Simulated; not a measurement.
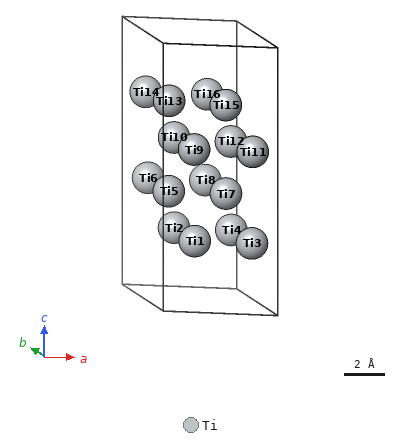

Figure 1. The structure as given in the input (spheres-only view of the cell of the calculation, with the vacuum cut short, seen slightly off an axis; atoms are numbered from 1 in the order of the input). An atom can appear more than once, as a periodic image.

## Ti: single-point calculation (part 1 of 2)

The run: single-point calculation of Ti (slab, 16 atoms in the cell). Method and program: DFT PBE, scalar-relativistic, plane waves, PAW, spin-polarised.

The structure derives from an entry of the Crystallography Open Database. It belongs to a series of runs on one base structure; here: the slab alone at its places under the adsorbate. Figures and captions count atoms from 1; the log counts them from 0 in places.

### The program's output
```
Engine: dft, aarch64-unknown-linux-gnu
Pseudopotentials: kind: paw
Pseudopotential: Ti, paw, valence charge 12, recommended cutoff 420 eV (normal), Ti.paw
Functional definition: PBE
  parameter kappa = 0.804
  parameter beta = 0.06672455060314922
  exchange = pbe_x(kappa = kappa, mu = beta*pi^2/3)
  correlation = pbe_c(beta = beta)
Crystal: 16 atoms, lattice volume = 796.134 Å³
Basis set: ecut = 420 eV, 15449 PW (Γ), exchange–correlation on 80×80×360 points (8 copies of the dense FFT grid, shifted against one another)
Bands: 118, of which v1, the nominal top of the filled ones, is band 96 counted from 1 (95 counted from 0)
Symmetry: 2 space group operations
k-points: 13 of 36 (time reversal used)
Non-local potential: Ti, projectors of the file, l = 0: 3, l = 1: 2, l = 2: 3, l = 3: 1
PAW form: soft (Blöchl's): semilocal exchange-correlation on the pseudo side does not see the compensation charge
PAW one-centre angular grid: Ti, 590 points (default); XC on 64 Gauss nodes
Initial density: superposition of atomic densities (neutral atoms: chi_scale 0, normalization atom)
Starting moments: Σ|m| = 3.26 μB on 6 of 16 sites
Initial wavefunctions: pseudopotential atomic-orbital guess
Functional: x = pbe(κ = 0.804, μ = 0.2195149727645171), c = pbe(β = 0.06672455060314922)
SCF iter   1: F=—  HF=-40000.523404 eV  |F-HF|=—  |Δ(HF+E_count)|=         —  Δρ=2.98e-2 (↑2.04e-2 ↓2.98e-2)  dr2=2.19e2  dr2_m=5.29e-1  M=-1.266 μB ∫|m|=1.357 μB  β_m=0.49  ethr=3.10e-3  p=-0.000 e·Å  D=-4.89e-7 V/Å  ΔV_dip=0.00 eV  dr2_dipole=9.02e-1  V_vac-E_F(+/−)=7.97/7.97 eV  ⟨swp⟩=9.6  Hψ=14399  notcnv=0
Mixer restart at iter 1: flushing history
efield: sawtooth ramp at fractional position 0.9355 (placed from the atoms, in the widest stretch of the axis that holds none; the zero of the levels goes with the place), width 0.0400; the density the first Hamiltonian is built on has a dipole p = -0.000 e·Å; the dipole correction subtracts the counter field D = -4.89e-7 V/Å, which shifts the + side's vacuum level by +0.00 eV against the − side's; the planar-averaged density in the ramp window peaks in size at 5.0e-6 e/Å³
preconditioner: auto → LDOS  [metal: Δε(μ)=0.001 eV  Ē_g=2.618 eV  σ=0.100 eV  W_gap=0.01  n_scr=126 (ndim 8)  ℏωp=10.5 eV  f_vac=0.563  D(μ)=31.91/eV (n_scr^D=280)]
spin=Collinear: LDOS preconditioning applied to the charge; magnetization (m = ρ↑ − ρ↓) channel mixes plain (no charge-response kernel on spin).
SCF iter   2: F=—  HF=-39991.287924 eV  |F-HF|=—  |Δ(HF+E_count)|=    9.24e0  Δρ=1.85e-2 (↑1.34e-2 ↓1.85e-2)  dr2=9.52e1  dr2_m=1.83e-1  M=-0.943 μB ∫|m|=1.086 μB  β_m=0.52  ethr=3.10e-3  p=0.045 e·Å  D=1.02e-2 V/Å  ΔV_dip=-0.27 eV  dr2_dipole=1.01e0  V_vac-E_F(+/−)=6.38/6.65 eV  ⟨swp⟩=3.4  Hψ=5132  notcnv=0  defer=133
density mixer auto → msr1: a metal under ldos (density of states about μ 3.47 of a free-electron gas's, 126 screened modes)
SCF iter   3: F=—  HF=-39987.262684 eV  |F-HF|=—  |Δ(HF+E_count)|=    4.03e0  Δρ=5.83e-3 (↑5.71e-3 ↓5.83e-3)  dr2=1.32e1  dr2_m=1.17e-3  M=-0.473 μB ∫|m|=0.628 μB  β_m=0.53  ethr=3.10e-3  p=0.091 e·Å  D=2.06e-2 V/Å  ΔV_dip=-0.54 eV  dr2_dipole=1.66e0  V_vac-E_F(+/−)=3.56/4.10 eV  ⟨swp⟩=6.3  Hψ=9585  notcnv=0  defer=138
SCF iter   4: F=—  HF=-39986.909307 eV  |F-HF|=—  |Δ(HF+E_count)|=   3.53e-1  Δρ=2.39e-3 (↑2.31e-3 ↓2.39e-3)  dr2=1.34e0  dr2_m=7.05e-4  M=-0.667 μB ∫|m|=0.803 μB  β_m=0.68  ethr=3.10e-3  p=0.059 e·Å  D=1.34e-2 V/Å  ΔV_dip=-0.35 eV  dr2_dipole=5.14e-1  V_vac-E_F(+/−)=4.25/4.61 eV  ⟨swp⟩=2.4  Hψ=4023  notcnv=0  defer=133
SCF iter   5: F=—  HF=-39986.948089 eV  |F-HF|=—  |Δ(HF+E_count)|=   3.88e-2  Δρ=1.01e-3 (↑1.01e-3 ↓9.32e-4)  dr2=2.93e-2  dr2_m=1.71e-3  M=-0.924 μB ∫|m|=1.037 μB  β_m=0.63  ethr=6.99e-4  p=0.034 e·Å  D=7.84e-3 V/Å  ΔV_dip=-0.21 eV  dr2_dipole=3.61e-3  V_vac-E_F(+/−)=4.37/4.58 eV  ⟨swp⟩=2.4  Hψ=3582  notcnv=0  defer=141
SCF iter   6: F=—  HF=-39986.951625 eV  |F-HF|=—  |Δ(HF+E_count)|=   3.54e-3  Δρ=8.59e-4 (↑6.93e-4 ↓8.59e-4)  dr2=6.31e-3  dr2_m=3.67e-3  M=-1.145 μB ∫|m|=1.258 μB  β_m=0.82  ethr=1.53e-5  p=0.027 e·Å  D=6.24e-3 V/Å  ΔV_dip=-0.16 eV  dr2_dipole=3.47e-6  V_vac-E_F(+/−)=4.38/4.55 eV  ⟨swp⟩=3.7  Hψ=6545  notcnv=0  defer=139
SCF iter   7: F=—  HF=-39986.961911 eV  |F-HF|=—  |Δ(HF+E_count)|=   1.03e-2  Δρ=1.12e-3 (↑9.39e-4 ↓1.12e-3)  dr2=3.74e-3  dr2_m=7.28e-3  M=-1.635 μB ∫|m|=1.765 μB  β_m=0.91  ethr=3.29e-6  p=0.025 e·Å  D=5.70e-3 V/Å  ΔV_dip=-0.15 eV  dr2_dipole=1.18e-4  V_vac-E_F(+/−)=4.37/4.52 eV  ⟨swp⟩=4.0  Hψ=6446  notcnv=0  defer=139
SCF iter   8: F=-39986.961546 eV  HF=-39986.976182 eV  |F-HF|=1.46e-2  |Δ(HF+E_count)|=   1.43e-2  Δρ=1.32e-3 (↑1.32e-3 ↓1.16e-3)  dr2=1.86e-2  dr2_m=8.42e-3  M=-2.228 μB ∫|m|=2.409 μB  β_m=0.80  ethr=1.95e-6  p=0.016 e·Å  D=3.54e-3 V/Å  ΔV_dip=-0.09 eV  dr2_dipole=2.75e-3  V_vac-E_F(+/−)=4.36/4.45 eV  ⟨swp⟩=3.7  Hψ=6254  notcnv=0  defer=139  recentre
SCF iter   9: F=-39986.977483 eV  HF=-39986.974455 eV  |F-HF|=3.03e-3  |Δ(HF+E_count)|=   1.73e-3  Δρ=1.20e-3 (↑1.08e-3 ↓1.20e-3)  dr2=1.10e-3  dr2_m=9.32e-3  M=-2.206 μB ∫|m|=2.385 μB  β_m=0.57  ethr=1.95e-6  p=0.017 e·Å  D=3.86e-3 V/Å  ΔV_dip=-0.10 eV  dr2_dipole=8.33e-8  V_vac-E_F(+/−)=4.36/4.46 eV  ⟨swp⟩=3.0  Hψ=5817  notcnv=0  defer=139
SCF iter  10: F=-39986.994529 eV  HF=-39986.991375 eV  |F-HF|=3.15e-3  |Δ(HF+E_count)|=   1.69e-2  Δρ=1.16e-3 (↑1.10e-3 ↓1.16e-3)  dr2=8.25e-4  dr2_m=9.23e-3  M=-2.845 μB ∫|m|=3.087 μB  β_m=0.85  ethr=5.74e-7  p=0.011 e·Å  D=2.40e-3 V/Å  ΔV_dip=-0.06 eV  dr2_dipole=1.92e-4  V_vac-E_F(+/−)=4.34/4.41 eV  ⟨swp⟩=4.2  Hψ=6818  notcnv=0  defer=139
SCF iter  11: F=-39986.997864 eV  HF=-39986.996160 eV  |F-HF|=1.70e-3  |Δ(HF+E_count)|=   4.78e-3  Δρ=1.25e-3 (↑1.09e-3 ↓1.25e-3)  dr2=2.53e-3  dr2_m=9.74e-3  M=-3.014 μB ∫|m|=3.287 μB  β_m=0.52  ethr=4.29e-7  p=0.010 e·Å  D=2.18e-3 V/Å  ΔV_dip=-0.06 eV  dr2_dipole=5.14e-5  V_vac-E_F(+/−)=4.35/4.40 eV  ⟨swp⟩=2.8  Hψ=5372  notcnv=0  defer=139
SCF iter  12: F=-39987.009004 eV  HF=-39987.007730 eV  |F-HF|=1.27e-3  |Δ(HF+E_count)|=   1.16e-2  Δρ=1.01e-3 (↑9.86e-4 ↓1.01e-3)  dr2=1.98e-3  dr2_m=7.12e-3  M=-3.454 μB ∫|m|=3.798 μB  β_m=0.96  ethr=4.29e-7  p=0.005 e·Å  D=1.13e-3 V/Å  ΔV_dip=-0.03 eV  dr2_dipole=8.52e-4  V_vac-E_F(+/−)=4.34/4.37 eV  ⟨swp⟩=3.9  Hψ=6644  notcnv=0  defer=139
SCF iter  13: F=-39987.011602 eV  HF=-39987.020460 eV  |F-HF|=8.86e-3  |Δ(HF+E_count)|=   1.27e-2  Δρ=7.96e-4 (↑7.73e-4 ↓7.96e-4)  dr2=7.69e-3  dr2_m=4.29e-3  M=-3.934 μB ∫|m|=4.360 μB  β_m=0.22  ethr=4.29e-7  p=-0.000 e·Å  D=-1.08e-4 V/Å  ΔV_dip=0.00 eV  dr2_dipole=4.05e-3  V_vac-E_F(+/−)=4.34/4.33 eV  ⟨swp⟩=4.1  Hψ=6827  notcnv=0  defer=139
SCF iter  14: F=-39987.014326 eV  HF=-39987.027238 eV  |F-HF|=1.29e-2  |Δ(HF+E_count)|=   6.78e-3  Δρ=5.79e-4 (↑5.79e-4 ↓5.13e-4)  dr2=9.78e-3  dr2_m=1.96e-3  M=-4.267 μB ∫|m|=4.754 μB  β_m=0.43  ethr=4.29e-7  p=-0.006 e·Å  D=-1.33e-3 V/Å  ΔV_dip=0.04 eV  dr2_dipole=5.20e-3  V_vac-E_F(+/−)=4.33/4.30 eV  ⟨swp⟩=4.1  Hψ=6783  notcnv=0  defer=136
SCF iter  15: F=-39986.901886 eV  HF=-39987.031992 eV  |F-HF|=1.30e-1  |Δ(HF+E_count)|=   4.75e-3  Δρ=9.02e-4 (↑5.84e-4 ↓9.02e-4)  dr2=9.34e-2  dr2_m=2.94e-3  M=-4.955 μB ∫|m|=5.614 μB  β_m=0.99  ethr=4.29e-7  p=-0.017 e·Å  D=-3.92e-3 V/Å  ΔV_dip=0.10 eV  dr2_dipole=4.16e-2  V_vac-E_F(+/−)=4.31/4.21 eV  ⟨swp⟩=4.9  Hψ=7535  notcnv=0  defer=129  recentre
SCF iter  16: F=-39986.941005 eV  HF=-39987.030723 eV  |F-HF|=8.97e-2  |Δ(HF+E_count)|=   1.27e-3  Δρ=9.94e-4 (↑6.84e-4 ↓9.94e-4)  dr2=7.35e-2  dr2_m=3.76e-3  M=-5.187 μB ∫|m|=5.927 μB  β_m=0.99  ethr=4.29e-7  p=-0.022 e·Å  D=-5.04e-3 V/Å  ΔV_dip=0.13 eV  dr2_dipole=2.17e-2  V_vac-E_F(+/−)=4.32/4.19 eV  ⟨swp⟩=3.8  Hψ=6852  notcnv=0  defer=121  recentre
SCF iter  17: F=-39987.030692 eV  HF=-39987.034552 eV  |F-HF|=3.86e-3  |Δ(HF+E_count)|=   3.83e-3  Δρ=3.83e-4 (↑3.14e-4 ↓3.83e-4)  dr2=3.85e-3  dr2_m=3.98e-4  M=-4.820 μB ∫|m|=5.485 μB  β_m=0.86  ethr=4.29e-7  p=-0.018 e·Å  D=-4.03e-3 V/Å  ΔV_dip=0.11 eV  dr2_dipole=6.74e-4  V_vac-E_F(+/−)=4.33/4.22 eV  ⟨swp⟩=4.3  Hψ=6853  notcnv=0  defer=122
SCF iter  18: F=-39987.034105 eV  HF=-39987.034309 eV  |F-HF|=2.04e-4  |Δ(HF+E_count)|=   2.42e-4  Δρ=2.68e-4 (↑2.23e-4 ↓2.68e-4)  dr2=6.17e-4  dr2_m=3.77e-4  M=-4.981 μB ∫|m|=5.718 μB  β_m=0.93  ethr=4.29e-7  p=-0.022 e·Å  D=-4.92e-3 V/Å  ΔV_dip=0.13 eV  dr2_dipole=1.37e-5  V_vac-E_F(+/−)=4.32/4.19 eV  ⟨swp⟩=3.3  Hψ=6310  notcnv=0  defer=122
SCF iter  19: F=-39987.032888 eV  HF=-39987.035190 eV  |F-HF|=2.30e-3  |Δ(HF+E_count)|=   8.81e-4  Δρ=2.03e-4 (↑1.76e-4 ↓2.03e-4)  dr2=2.07e-3  dr2_m=1.95e-4  M=-4.896 μB ∫|m|=5.645 μB  β_m=0.96  ethr=3.22e-7  p=-0.019 e·Å  D=-4.34e-3 V/Å  ΔV_dip=0.11 eV  dr2_dipole=4.68e-4  V_vac-E_F(+/−)=4.32/4.21 eV  ⟨swp⟩=3.4  Hψ=5843  notcnv=0  defer=123  recentre
SCF iter  20: F=-39987.034763 eV  HF=-39987.035326 eV  |F-HF|=5.63e-4  |Δ(HF+E_count)|=   1.36e-4  Δρ=2.25e-4 (↑1.54e-4 ↓2.25e-4)  dr2=7.62e-4  dr2_m=1.71e-4  M=-4.991 μB ∫|m|=5.748 μB  β_m=0.66  ethr=3.22e-7  p=-0.019 e·Å  D=-4.38e-3 V/Å  ΔV_dip=0.12 eV  dr2_dipole=3.23e-6  V_vac-E_F(+/−)=4.32/4.21 eV  ⟨swp⟩=2.6  Hψ=5197  notcnv=0  defer=123
SCF iter  21: F=-39987.034391 eV  HF=-39987.036329 eV  |F-HF|=1.94e-3  |Δ(HF+E_count)|=   1.00e-3  Δρ=1.27e-4 (↑9.24e-5 ↓1.27e-4)  dr2=1.47e-3  dr2_m=6.54e-5  M=-5.151 μB ∫|m|=5.973 μB  β_m=0.88  ethr=3.22e-7  p=-0.016 e·Å  D=-3.68e-3 V/Å  ΔV_dip=0.10 eV  dr2_dipole=5.79e-4  V_vac-E_F(+/−)=4.31/4.21 eV  ⟨swp⟩=3.9  Hψ=6611  notcnv=0  defer=123
SCF iter  22: F=-39987.036634 eV  HF=-39987.036667 eV  |F-HF|=3.30e-5  |Δ(HF+E_count)|=   3.39e-4  Δρ=9.58e-5 (↑9.19e-5 ↓9.58e-5)  dr2=8.13e-5  dr2_m=4.90e-5  M=-5.252 μB ∫|m|=6.111 μB  β_m=0.88  ethr=3.22e-7  p=-0.016 e·Å  D=-3.61e-3 V/Å  ΔV_dip=0.10 eV  dr2_dipole=1.73e-6  V_vac-E_F(+/−)=4.30/4.21 eV  ⟨swp⟩=3.8  Hψ=6412  notcnv=0  defer=125
SCF iter  23: F=-39987.036740 eV  HF=-39987.036786 eV  |F-HF|=4.52e-5  |Δ(HF+E_count)|=   1.18e-4  Δρ=6.35e-5 (↑5.41e-5 ↓6.35e-5)  dr2=5.54e-5  dr2_m=2.09e-5  M=-5.265 μB ∫|m|=6.110 μB  β_m=0.94  ethr=4.23e-8  p=-0.015 e·Å  D=-3.34e-3 V/Å  ΔV_dip=0.09 eV  dr2_dipole=1.35e-5  V_vac-E_F(+/−)=4.30/4.21 eV  ⟨swp⟩=3.3  Hψ=6411  notcnv=0  defer=126
SCF iter  24: F=-39987.036847 eV  HF=-39987.036849 eV  |F-HF|=2.31e-6  |Δ(HF+E_count)|=   6.34e-5  Δρ=4.35e-5 (↑4.35e-5 ↓4.35e-5)  dr2=1.42e-5  dr2_m=1.21e-5  M=-5.274 μB ∫|m|=6.108 μB  β_m=0.97  ethr=2.89e-8  p=-0.014 e·Å  D=-3.12e-3 V/Å  ΔV_dip=0.08 eV  dr2_dipole=2.50e-7  V_vac-E_F(+/−)=4.30/4.21 eV  ⟨swp⟩=3.5  Hψ=6067  notcnv=0  defer=126
SCF iter  25: F=-39987.036906 eV  HF=-39987.036906 eV  |F-HF|=5.71e-8  |Δ(HF+E_count)|=   5.70e-5  Δρ=3.60e-5 (↑3.19e-5 ↓3.60e-5)  dr2=5.79e-6  dr2_m=7.30e-6  M=-5.321 μB ∫|m|=6.160 μB  β_m=0.99  ethr=7.40e-9  p=-0.013 e·Å  D=-3.01e-3 V/Å  ΔV_dip=0.08 eV  dr2_dipole=2.57e-8  V_vac-E_F(+/−)=4.29/4.21 eV  ⟨swp⟩=4.3  Hψ=7023  notcnv=0  defer=128
SCF iter  26: F=-39987.036914 eV  HF=-39987.036920 eV  |F-HF|=6.20e-6  |Δ(HF+E_count)|=   1.45e-5  Δρ=2.84e-5 (↑2.35e-5 ↓2.84e-5)  dr2=7.52e-6  dr2_m=4.12e-6  M=-5.324 μB ∫|m|=6.159 μB  β_m=0.99  ethr=3.01e-9  p=-0.013 e·Å  D=-3.00e-3 V/Å  ΔV_dip=0.08 eV  dr2_dipole=2.01e-6  V_vac-E_F(+/−)=4.29/4.21 eV  ⟨swp⟩=4.1  Hψ=6694  notcnv=0  defer=128
SCF iter  27: F=-39987.036924 eV  HF=-39987.036931 eV  |F-HF|=6.54e-6  |Δ(HF+E_count)|=   1.03e-5  Δρ=1.90e-5 (↑1.36e-5 ↓1.90e-5)  dr2=7.50e-6  dr2_m=1.16e-6  M=-5.337 μB ∫|m|=6.181 μB  β_m=0.91  ethr=3.01e-9  p=-0.014 e·Å  D=-3.09e-3 V/Å  ΔV_dip=0.08 eV  dr2_dipole=1.41e-6  V_vac-E_F(+/−)=4.29/4.21 eV  ⟨swp⟩=4.2  Hψ=6775  notcnv=0  defer=128
SCF iter  28: F=-39987.036931 eV  HF=-39987.036932 eV  |F-HF|=6.15e-7  |Δ(HF+E_count)|=   1.36e-6  Δρ=9.87e-6 (↑9.87e-6 ↓7.58e-6)  dr2=9.93e-7  dr2_m=4.97e-7  M=-5.340 μB ∫|m|=6.183 μB  β_m=0.95  ethr=3.01e-9  p=-0.014 e·Å  D=-3.08e-3 V/Å  ΔV_dip=0.08 eV  dr2_dipole=4.01e-7  V_vac-E_F(+/−)=4.29/4.21 eV  ⟨swp⟩=3.2  Hψ=5551  notcnv=0  defer=128
SCF iter  29: F=-39987.036933 eV  HF=-39987.036933 eV  |F-HF|=1.74e-7  |Δ(HF+E_count)|=   1.03e-6  Δρ=6.37e-6 (↑5.31e-6 ↓6.37e-6)  dr2=4.08e-7  dr2_m=2.20e-7  M=-5.339 μB ∫|m|=6.184 μB  β_m=0.98  ethr=5.17e-10  p=-0.013 e·Å  D=-3.06e-3 V/Å  ΔV_dip=0.08 eV  dr2_dipole=1.17e-7  V_vac-E_F(+/−)=4.29/4.21 eV  ⟨swp⟩=3.7  Hψ=6069  notcnv=0  defer=128
SCF iter  30: F=-39987.036934 eV  HF=-39987.036934 eV  |F-HF|=3.64e-8  |Δ(HF+E_count)|=   6.28e-7  Δρ=3.51e-6 (↑3.51e-6 ↓2.84e-6)  dr2=1.39e-7  dr2_m=4.85e-8  M=-5.338 μB ∫|m|=6.184 μB  β_m=0.96  ethr=2.12e-10  p=-0.013 e·Å  D=-3.03e-3 V/Å  ΔV_dip=0.08 eV  dr2_dipole=9.66e-9  V_vac-E_F(+/−)=4.29/4.21 eV  ⟨swp⟩=3.4  Hψ=6011  notcnv=0  defer=128
SCF iter  31: F=-39987.036934 eV  HF=-39987.036934 eV  |F-HF|=5.13e-8  |Δ(HF+E_count)|=   1.16e-7  Δρ=2.70e-6 (↑1.59e-6 ↓2.70e-6)  dr2=7.62e-8  dr2_m=2.74e-8  M=-5.337 μB ∫|m|=6.184 μB  β_m=0.98  ethr=7.22e-11  p=-0.013 e·Å  D=-3.02e-3 V/Å  ΔV_dip=0.08 eV  dr2_dipole=1.16e-8  V_vac-E_F(+/−)=4.29/4.21 eV  ⟨swp⟩=3.3  Hψ=6133  notcnv=0  defer=128
SCF iter  32: F=-39987.036934 eV  HF=-39987.036934 eV  |F-HF|=2.53e-8  |Δ(HF+E_count)|=   5.13e-8  Δρ=1.57e-6 (↑1.08e-6 ↓1.57e-6)  dr2=5.33e-8  dr2_m=6.24e-9  M=-5.338 μB ∫|m|=6.186 μB  β_m=0.95  ethr=3.97e-11  p=-0.013 e·Å  D=-3.02e-3 V/Å  ΔV_dip=0.08 eV  dr2_dipole=2.76e-9  V_vac-E_F(+/−)=4.29/4.21 eV  ⟨swp⟩=21.3  Hψ=16398  notcnv=0
SCF iter  33: F=-39987.036934 eV  HF=-39987.036934 eV  |F-HF|=3.42e-10  |Δ(HF+E_count)|=   3.08e-8  Δρ=6.58e-7 (↑4.21e-7 ↓6.58e-7)  dr2=5.91e-9  dr2_m=1.29e-9  M=-5.339 μB ∫|m|=6.187 μB  ethr=2.77e-11  p=-0.013 e·Å  D=-3.02e-3 V/Å  ΔV_dip=0.08 eV  dr2_dipole=4.61e-10  V_vac-E_F(+/−)=4.29/4.21 eV  ⟨swp⟩=4.7  Hψ=7838  notcnv=0
SCF 1 converged in 33 iterations: F = -39987.036934 eV  dr2 = 5.91e-9
  greatest PAW one-centre occupation: 0.999 electrons in one spin orbital (limit 2), on the Ti atom at site 11 (counted from 0), in its partial waves of l = 0
```

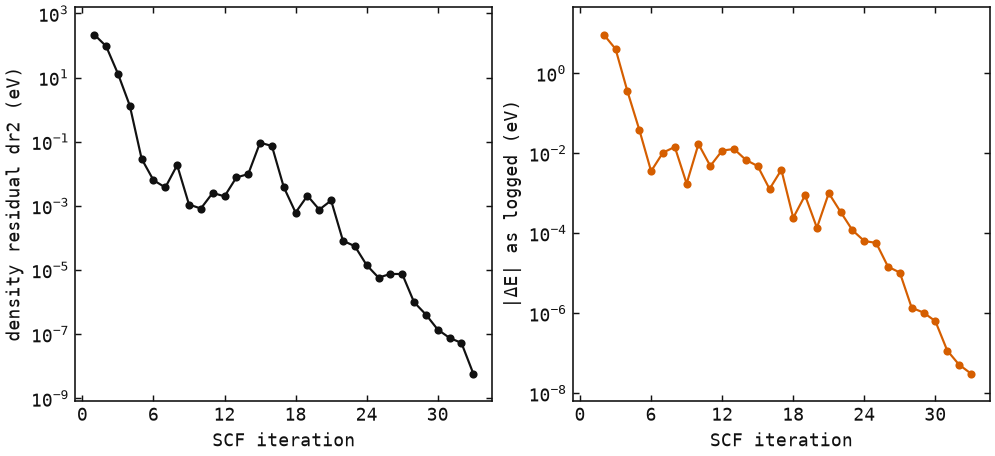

Figure 2. Convergence of the self-consistent field: density residual dr2 and size of the energy change against the SCF iteration. The residual falls unevenly and jumps up by a factor of two or more 5 times on the way down.

```
at 3 of the mixer's solves, the last at iteration 9, it left a direction of its history that read negative out of its fit and stepped the other way along it
SCF converged after 33 iterations
Magnetization: -5.3392 μB (93.3304 up, 98.6696 down)
Absolute magnetization: 6.2059 μB (∫|ρ↑−ρ↓|, with the PAW one-centre terms)
Spin contamination: 0.3673 ħ² per cell (⟨S²⟩ above its minimum at these occupations)
Per-site moments (μB) at R_I (Å): [(-0.6180551344190071, 1.194860774323743), (-0.6379240410807268, 1.194860774323743), (-0.618055134419009, 1.194860774323743), (-0.6497026804995674, 1.194860774323743), (0.07496076781054226, 1.194860774323743), (0.05644809578204064, 1.194860774323743), (0.053041865437514324, 1.1668932550956228), (0.05644809578204077, 1.194860774323743), (0.017854365561652943, 1.1296084996217368), (-0.002737035518000239, 1.1429271683098885), (0.017854365561652864, 1.1296084996217368), (-0.0036045945589992844, 1.1291688769404538), (-0.23187306694433657, 1.1625250400675358), (-0.22997450688626578, 1.1267747110699198), (-0.30857505580407407, 1.1448486648620633), (-0.22997450688626558, 1.1267747110699198)]
Free energy (F): -39987.036934 eV
Harris-Foulkes:  -39987.036934 eV  (|F-HF|=3.42e-10)
Internal energy: -39986.912453 eV  (E = F + TS)
E sigma→0 (E₀):  -39986.974694 eV
Entropy (-TS):   -0.124481 eV (-7.780 meV/atom)
Fermi energy:    2.031826 eV
Dipole field:    D = -0.003030 V/Å  (p = -0.013333 e·Å, saw-weighted, corrected)
Work function:   Φ+ = 4.2925 eV   Φ− = 4.2124 eV
```

The PBE single point behind this (16 atoms in its input) took 8.7 min on 4 threads of Arm Neoverse N1, with a peak memory of 3 GiB. Launch command: `dft run input.yaml --threads 4 --pin off --max-ram 8847MiB --backend cpu --events-out ev --progress --plain --runs-dir out`. The host was shared, so the time is rough. The program was a development build.
